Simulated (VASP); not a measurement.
# A VASP study of TiO2 (Rutile) (rev-vdW-DF2): structure first, properties next, part 3 of 6

How well does rev-vdW-DF2 reproduce what experiment finds for TiO2 (Rutile)? The cell is relaxed first, and properties follow on it. The start is a cell from a database of measured crystal structures.

VASP 6.6.1, plane waves and PAW; the level of theory is named at each step.

So far, gap on the k-mesh (eV): step 2 (relaxing cell and atoms (rev-vdW-DF2)) 1.80. The relaxed cell has a = 4.614, c = 2.962 Å (conventional setting).

## (5) Band structure (rev-vdW-DF2)

Level of this step: rev-vdW-DF2; plane waves and PAW (Ti_sv, O) (VASP).

Levels along the symmetry lines show where the bands peak and cross; KPOINTS_OPT computes them in the converged potential.

INCAR reads:

```
SYSTEM = TiO2
PREC = Accurate
ENCUT = 520
EDIFF = 1E-06
NELM = 100
ISMEAR = 0
SIGMA = 0.05
LREAL = .FALSE.
ALGO = Normal
GGA = MK
AGGAC = 0
LUSE_VDW = .TRUE.
PARAM1 = 0.1234
PARAM2 = 0.711357
ZAB_VDW = -1.8867
LASPH = .TRUE.
NBANDS = 40
LORBIT = 11
LWAVE = .FALSE.
LCHARG = .FALSE.
KPAR = 4
```

POSCAR reads:

```
TiO2
1.0
    4.6139317560      0.0000000000      0.0000000000
    0.0000000000      4.6139317560      0.0000000000
    0.0000000000      0.0000000000      2.9622701788
Ti O
2 4
Direct
    0.0000000000      0.0000000000      0.0000000000
    0.5000000000      0.5000000000      0.5000000000
    0.3043126876      0.3043126876      0.0000000000
    0.1956873124      0.8043126876      0.5000000000
    0.6956873124      0.6956873124      0.0000000000
    0.8043126876      0.1956873124      0.5000000000
```

KPOINTS reads:

```
Automatic mesh
0
Gamma
4 4 7
0 0 0
```

KPOINTS_OPT reads:

```
Line mode
16
Line-mode
Reciprocal
  0.00000000   0.00000000   0.00000000 GAMMA
  0.00000000   0.50000000   0.00000000 X

  0.00000000   0.50000000   0.00000000 X
  0.50000000   0.50000000   0.00000000 M

  0.50000000   0.50000000   0.00000000 M
  0.00000000   0.00000000   0.00000000 GAMMA

  0.00000000   0.00000000   0.00000000 GAMMA
  0.00000000   0.00000000   0.50000000 Z

  0.00000000   0.00000000   0.50000000 Z
  0.00000000   0.50000000   0.50000000 R

  0.00000000   0.50000000   0.50000000 R
  0.50000000   0.50000000   0.50000000 A

  0.50000000   0.50000000   0.50000000 A
  0.00000000   0.00000000   0.50000000 Z

  0.00000000   0.50000000   0.00000000 X
  0.00000000   0.50000000   0.50000000 R

  0.50000000   0.50000000   0.00000000 M
  0.50000000   0.50000000   0.50000000 A
```

Potentials, in the order of the species: Ti_sv and O (PBE family, release 64).

Started as:

```
mpirun -np 4 vasp_std
```

The log of the run:

```text
[... set-up lines as in an earlier step ...]
 entering main loop
       N       E                     dE             d eps       ncg     rms          rms(c)
DAV:   1     0.634999496324E+03    0.63500E+03   -0.22958E+04  1920   0.141E+03
DAV:   2     0.224788996585E+02   -0.61252E+03   -0.55293E+03  2008   0.441E+02
DAV:   3    -0.566082511362E+02   -0.79087E+02   -0.77428E+02  2496   0.158E+02
DAV:   4    -0.612012305362E+02   -0.45930E+01   -0.45673E+01  2848   0.331E+01
DAV:   5    -0.613515831296E+02   -0.15035E+00   -0.15035E+00  2328   0.453E+00    0.311E+01
DAV:   6    -0.446154397750E+02    0.16736E+02   -0.39844E+01  2520   0.727E+01    0.122E+01
DAV:   7    -0.440561179617E+02    0.55932E+00   -0.75938E+00  2208   0.280E+01    0.953E+00
DAV:   8    -0.439990789044E+02    0.57039E-01   -0.44871E-01  2288   0.394E+00    0.814E+00
DAV:   9    -0.440556874271E+02   -0.56609E-01   -0.95398E-01  2728   0.134E+01    0.547E+00
DAV:  10    -0.437686716465E+02    0.28702E+00   -0.25989E-01  2456   0.492E+00    0.225E+00
DAV:  11    -0.437085976934E+02    0.60074E-01   -0.14430E-01  2568   0.329E+00    0.493E-01
DAV:  12    -0.437084076298E+02    0.19006E-03   -0.15943E-02  2096   0.841E-01    0.609E-01
DAV:  13    -0.437078725457E+02    0.53508E-03   -0.99225E-04  2536   0.420E-01    0.378E-01
DAV:  14    -0.437072390917E+02    0.63345E-03   -0.10617E-03  2336   0.203E-01    0.135E-01
DAV:  15    -0.437071445519E+02    0.94540E-04   -0.97085E-05  2168   0.529E-02    0.721E-02
DAV:  16    -0.437070969504E+02    0.47601E-04   -0.78106E-05  2688   0.511E-02    0.149E-02
DAV:  17    -0.437071005810E+02   -0.36306E-05   -0.62629E-06  1888   0.173E-02    0.211E-02
DAV:  18    -0.437070960368E+02    0.45442E-05   -0.15620E-06  1544   0.201E-02    0.172E-02
DAV:  19    -0.437070940212E+02    0.20156E-05   -0.60469E-06  1968   0.131E-02    0.167E-03
DAV:  20    -0.437070940657E+02   -0.44475E-07   -0.41481E-07  1000   0.386E-03
   1 F= -.43707094E+02 E0= -.43707094E+02  d E =-.408179E-16
 Start KPOINTS_OPT (optional k-point list driver)
k-point batch [1-24\144]
       N       E                     dE             ncg
DAV:   1     0.944304787195E+03   -0.12862E+05     1920
DAV:   2    -0.126876827915E+05   -0.13632E+05     2008
DAV:   3    -0.144106488420E+05   -0.17230E+04     2600
DAV:   4    -0.145299351727E+05   -0.11929E+03     2848
DAV:   5    -0.145329877167E+05   -0.30525E+01     2248
DAV:   6    -0.145330526649E+05   -0.64948E-01     2472
DAV:   7    -0.145330539602E+05   -0.12954E-02     2240
DAV:   8    -0.145330539810E+05   -0.20803E-04     2184
DAV:   9    -0.145330539817E+05   -0.67207E-06     1376
[...]
k-point batch [121-144\144]
       N       E                     dE             ncg
DAV:   1     0.636148391015E+03   -0.38762E+05     1920
DAV:   2    -0.127996378966E+05   -0.13436E+05     2008
DAV:   3    -0.144600610363E+05   -0.16604E+04     2584
DAV:   4    -0.145696446187E+05   -0.10958E+03     2776
DAV:   5    -0.145731515737E+05   -0.35070E+01     2296
DAV:   6    -0.145731903869E+05   -0.38813E-01     2448
DAV:   7    -0.145731917297E+05   -0.13428E-02     2288
DAV:   8    -0.145731917697E+05   -0.39989E-04     2096
DAV:   9    -0.145731917719E+05   -0.22033E-05     1376
DAV:  10    -0.145731917721E+05   -0.17287E-06     1312
```

It took 79 s on 4 MPI ranks of AMD EPYC 9R45, shared host; peak memory 1.6 GiB; 4.7 min of CPU time.

Parts of OUTCAR (step 5):

```text
   k-points           NKPTS =     24   k-points in BZ     NKDIM =     24   number of bands    NBANDS=     40

   NELECT =      48.0000    total number of electrons

 E-fermi :   4.8641

 k-point     1 :       0.0000    0.0000    0.0000
  band No.  band energies     occupation
    ...
     20       2.6277      2.00000
     21       3.8936      2.00000
     22       4.1367      2.00000
     23       4.1367      2.00000
     24       4.5927      2.00000
     25       6.3939      0.00000
     26       6.6772      0.00000
     27       6.9248      0.00000
     28       7.0236      0.00000
     29       7.0236      0.00000
    ...

Total vdW correction in eV:      8.0790809

  Total        0.0480695      0.0480695     -0.0451932      0.0000000      0.0000000      0.0000000
  in kB        1.2212743      1.2212743     -1.1481965      0.0000000      0.0000000      0.0000000
  external PRESSURE =       0.4314507 kB  Pullay stress =       0.0000000 kB

 POSITION                                       TOTAL-FORCE (eV/Angst)
 -----------------------------------------------------------------------------------
      0.00000      0.00000      0.00000         0.000000      0.000000     -0.000000
      2.30697      2.30697      1.48114         0.000000      0.000000     -0.000000
      1.40408      1.40408      0.00000        -0.003346     -0.003346      0.000000
      0.90289      3.71104      1.48114         0.003346     -0.003346     -0.000000
      3.20985      3.20985      0.00000         0.003346      0.003346     -0.000000
      3.71104      0.90289      1.48114        -0.003346      0.003346     -0.000000
 -----------------------------------------------------------------------------------
    total drift:                                0.000000      0.000000     -0.000000

  FREE ENERGIE OF THE ION-ELECTRON SYSTEM (eV)
  ---------------------------------------------------
  free  energy   TOTEN  =       -43.7070940657 eV

  energy  without entropy=      -43.7070940657  energy(sigma->0) =      -43.70709407

Total vdW correction in eV:      8.0790769

[... 11 parts as in an earlier step ...]

[... 5 further parts left out ...]
```

This step gave:

* SCF cycles: 20
* bands: 40
* Fermi energy: 4.864 eV
* pressure: 0.04315 GPa
* least gap on mesh and path: 1.801 eV
* least direct gap on mesh and path: 1.801 eV

The electronic bands at the labelled points (eV, zero at the valence-band top; v1 is the highest filled band, c1 the lowest empty one):

| point | v4 | v3 | v2 | v1 | c1 | c2 | c3 | c4 |
| --- | --- | --- | --- | --- | --- | --- | --- | --- |
| Γ | -0.70 | -0.46 | -0.46 | 0.00 | 1.80 | 2.08 | 2.33 | 2.43 |
| X | -1.63 | -1.63 | -0.73 | -0.73 | 2.46 | 2.46 | 2.95 | 2.95 |
| M | -1.30 | -1.30 | -1.08 | -1.08 | 1.84 | 1.84 | 2.45 | 2.45 |
| Γ | -0.70 | -0.46 | -0.46 | 0.00 | 1.80 | 2.08 | 2.33 | 2.43 |
| Z | -2.36 | -2.36 | -1.42 | -1.42 | 2.89 | 2.89 | 3.11 | 3.11 |
| R | -2.02 | -2.02 | -1.03 | -1.03 | 1.85 | 1.85 | 3.13 | 3.13 |
| A | -1.28 | -1.28 | -0.67 | -0.67 | 2.53 | 2.53 | 3.13 | 3.13 |
| Z | -2.36 | -2.36 | -1.42 | -1.42 | 2.89 | 2.89 | 3.11 | 3.11 |
| jump to X | -1.63 | -1.63 | -0.73 | -0.73 | 2.46 | 2.46 | 2.95 | 2.95 |
| R | -2.02 | -2.02 | -1.03 | -1.03 | 1.85 | 1.85 | 3.13 | 3.13 |
| jump to M | -1.30 | -1.30 | -1.08 | -1.08 | 1.84 | 1.84 | 2.45 | 2.45 |
| A | -1.28 | -1.28 | -0.67 | -0.67 | 2.53 | 2.53 | 3.13 | 3.13 |

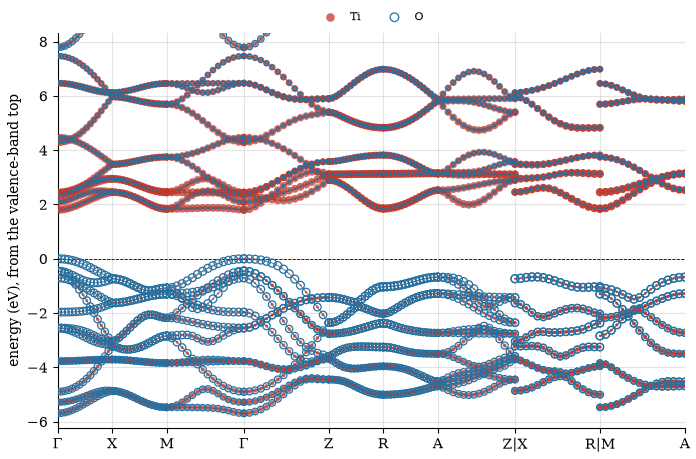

Electronic bands along the path; dots are coloured as in the legend, and their area grows with the weight.

The path finds the gap of the mesh within 0.02 eV, so the mesh comes close to both band edges.

## (6) Total and projected DOS (rev-vdW-DF2)

A density of states needs more k-points than a total energy; ISMEAR = -5 takes tetrahedra, and LORBIT projects the states on the PAW spheres. The mesh is finer than in the run before.

Edit INCAR of step 5 so:

```diff
@@ -5,3 +5,3 @@
 NELM = 100
-ISMEAR = 0
+ISMEAR = -5
 SIGMA = 0.05
@@ -21 +21,2 @@
 KPAR = 4
+NEDOS = 2001
```

POSCAR is that of step 5.

KPOINTS reads:

```
Automatic mesh
0
Gamma
6 6 10
0 0 0
```

Started as:

```
mpirun -np 4 vasp_std
```

The log of the run:

```text
[... set-up lines as in an earlier step ...]
 entering main loop
       N       E                     dE             d eps       ncg     rms          rms(c)
DAV:   1     0.635145203684E+03    0.63515E+03   -0.22985E+04  4816   0.142E+03
DAV:   2     0.232041684879E+02   -0.61194E+03   -0.55291E+03  4984   0.443E+02
DAV:   3    -0.563280129866E+02   -0.79532E+02   -0.77851E+02  6200   0.158E+02
DAV:   4    -0.612159529745E+02   -0.48879E+01   -0.48649E+01  7136   0.337E+01
DAV:   5    -0.613514007940E+02   -0.13545E+00   -0.13544E+00  5824   0.457E+00    0.311E+01
DAV:   6    -0.446189736641E+02    0.16732E+02   -0.39711E+01  6264   0.727E+01    0.122E+01
DAV:   7    -0.440603958086E+02    0.55858E+00   -0.76293E+00  5640   0.282E+01    0.955E+00
DAV:   8    -0.440068369432E+02    0.53559E-01   -0.45011E-01  5696   0.393E+00    0.819E+00
DAV:   9    -0.440820664464E+02   -0.75230E-01   -0.99703E-01  6784   0.137E+01    0.565E+00
DAV:  10    -0.437701090162E+02    0.31196E+00   -0.27504E-01  6176   0.514E+00    0.227E+00
DAV:  11    -0.437089855544E+02    0.61123E-01   -0.15736E-01  6360   0.340E+00    0.486E-01
DAV:  12    -0.437088657488E+02    0.11981E-03   -0.17640E-02  5272   0.931E-01    0.594E-01
DAV:  13    -0.437082433805E+02    0.62237E-03   -0.10187E-03  6160   0.442E-01    0.355E-01
DAV:  14    -0.437076929650E+02    0.55042E-03   -0.10631E-03  6088   0.213E-01    0.118E-01
DAV:  15    -0.437075967600E+02    0.96205E-04   -0.90394E-05  5648   0.601E-02    0.609E-02
DAV:  16    -0.437075581907E+02    0.38569E-04   -0.76249E-05  6856   0.525E-02    0.116E-02
DAV:  17    -0.437075622716E+02   -0.40809E-05   -0.89393E-06  5040   0.200E-02    0.205E-02
DAV:  18    -0.437075577237E+02    0.45479E-05   -0.13095E-06  3624   0.184E-02    0.142E-02
DAV:  19    -0.437075563584E+02    0.13652E-05   -0.56574E-06  4768   0.120E-02    0.946E-04
DAV:  20    -0.437075564015E+02   -0.43050E-07   -0.31473E-07  2520   0.334E-03
   1 F= -.43707556E+02 E0= -.43707556E+02  d E =0.000000E+00
```

Run time: 65 s. Hardware: 4 MPI ranks; peak memory 1.7 GiB; 3.8 min of CPU time.

From OUTCAR (step 6):

```text
   k-points           NKPTS =     60   k-points in BZ     NKDIM =     60   number of bands    NBANDS=     40

   NELECT =      48.0000    total number of electrons

 E-fermi :   4.6136

 k-point     1 :       0.0000    0.0000    0.0000
  band No.  band energies     occupation
    ...
     20       2.6275      2.00000
     21       3.8934      2.00000
     22       4.1365      2.00000
     23       4.1365      2.00000
     24       4.5926      2.00000
     25       6.3942      0.00000
     26       6.6774      0.00000
     27       6.9251      0.00000
     28       7.0239      0.00000
     29       7.0239      0.00000
    ...

Total vdW correction in eV:      8.0790512

  Total        0.0469220      0.0469220     -0.0496837      0.0000000      0.0000000      0.0000000
  in kB        1.1921197      1.1921197     -1.2622855      0.0000000      0.0000000      0.0000000
  external PRESSURE =       0.3739846 kB  Pullay stress =       0.0000000 kB

 POSITION                                       TOTAL-FORCE (eV/Angst)
 -----------------------------------------------------------------------------------
      0.00000      0.00000      0.00000         0.000000      0.000000      0.000000
      2.30697      2.30697      1.48114         0.000000      0.000000      0.000000
      1.40408      1.40408      0.00000        -0.003655     -0.003655      0.000000
      0.90289      3.71104      1.48114         0.003655     -0.003655      0.000000
      3.20985      3.20985      0.00000         0.003655      0.003655     -0.000000
      3.71104      0.90289      1.48114        -0.003655      0.003655     -0.000000
 -----------------------------------------------------------------------------------
    total drift:                                0.000000      0.000000     -0.000000

  FREE ENERGIE OF THE ION-ELECTRON SYSTEM (eV)
  ---------------------------------------------------
  free  energy   TOTEN  =       -43.7075564015 eV

  energy  without entropy=      -43.7075564015  energy(sigma->0) =      -43.70755640

Total vdW correction in eV:      8.0790553

[... 8 parts as in an earlier step ...]

[... 8 further parts left out ...]
```

This step gave:

* irreducible k-points: 60
* Fermi energy: 4.614 eV
* pressure: 0.03740 GPa
* gap on the k-mesh: 1.802 eV
* least direct gap on the k-mesh: 1.802 eV

The density of states has structure finer than the step of the table below, so its rows give means over 1 eV, whole bins alone (the curve runs from -12.0 to 4.80 eV). Peaks (eV: height): total -4.1: 8.13, -2.6: 6.89, 2.5: 9.23, 3.1: 11.9; O p -4.1: 4.18, -2.6: 4.18, -1.9: 4.14, -1.0: 4.23; Ti d -4.1: 1.85, 2.5: 7.52, 3.1: 10.1, 3.7: 4.57; Ti p -4.4: 0.226, -2.6: 0.354, -1.9: 0.251, 2.9: 0.0558; Ti s -4.8: 0.219, -4.3: 0.139, -3.1: 0.108, 2.4: 0.0604.

States under -12.0 eV and over 4.8 eV are left out. Density of states against energy, zero at the valence-band top; means over each step; values in states/eV/cell:

| energy (eV) | total | O p | Ti d | Ti p | Ti s | O s |
| --- | --- | --- | --- | --- | --- | --- |
| -7 | 0 | 0 | 0 | 0 | 0 | 0 |
| -6 | 0.0260 | 0.0124 | 0.00409 | 1.8e-4 | 0.00243 | 1.5e-4 |
| -5 | 3.72 | 1.79 | 0.674 | 0.0888 | 0.135 | 0.0119 |
| -4 | 5.41 | 2.77 | 1.13 | 0.130 | 0.0872 | 0.0150 |
| -3 | 4.57 | 2.62 | 0.570 | 0.158 | 0.0803 | 0.0312 |
| -2 | 5.57 | 3.48 | 0.537 | 0.207 | 0.0391 | 0.0179 |
| -1 | 4.38 | 3.02 | 0.251 | 0.0712 | 0.0121 | 0.00999 |
| 0 | 0.331 | 0.246 | 0.00809 | 9.9e-4 | 9.3e-5 | 5.9e-4 |
| 1 | 0 | 0 | 0 | 0 | 0 | 0 |
| 2 | 2.87 | 0.189 | 2.33 | 0.0109 | 0.0159 | 0.00403 |
| 3 | 6.91 | 0.727 | 5.56 | 0.0310 | 0.0188 | 0.0102 |
| 4 | 2.22 | 0.390 | 1.66 | 0.00382 | 0.00156 | 0.00325 |

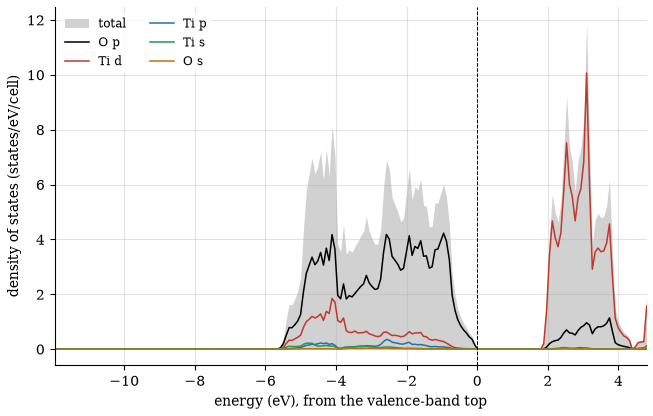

Density of states against energy.

The gap on this mesh is 1.80 eV. In the top eV of the valence band the largest shares in the PAW spheres are O p 72 %; in the lowest eV of the conduction band, Ti d 81 % and O p 7 %. The rest lies in smaller channels or between the spheres.

[end of part 3 of 6]

[Lines on the potential files, build, host, timing and source positions are cut from VASP's logs without a mark.]

[Logs are printed without paths, hosts, clocks, repeated set-up lines and the standing remarks that a program may print on its own settings, such as how far it seeks lower states.]

[Hosts, paths, dates, database ids (printed as entryN), source tags and the programs' standing remarks are cut or masked in the printed files.]

[A measured line is paired with the nearest computed mode of its activity, which favours agreement.]

[In band tables of VASP the shares of atoms and orbitals are scaled to a sum of 1 inside the atoms' spheres.]
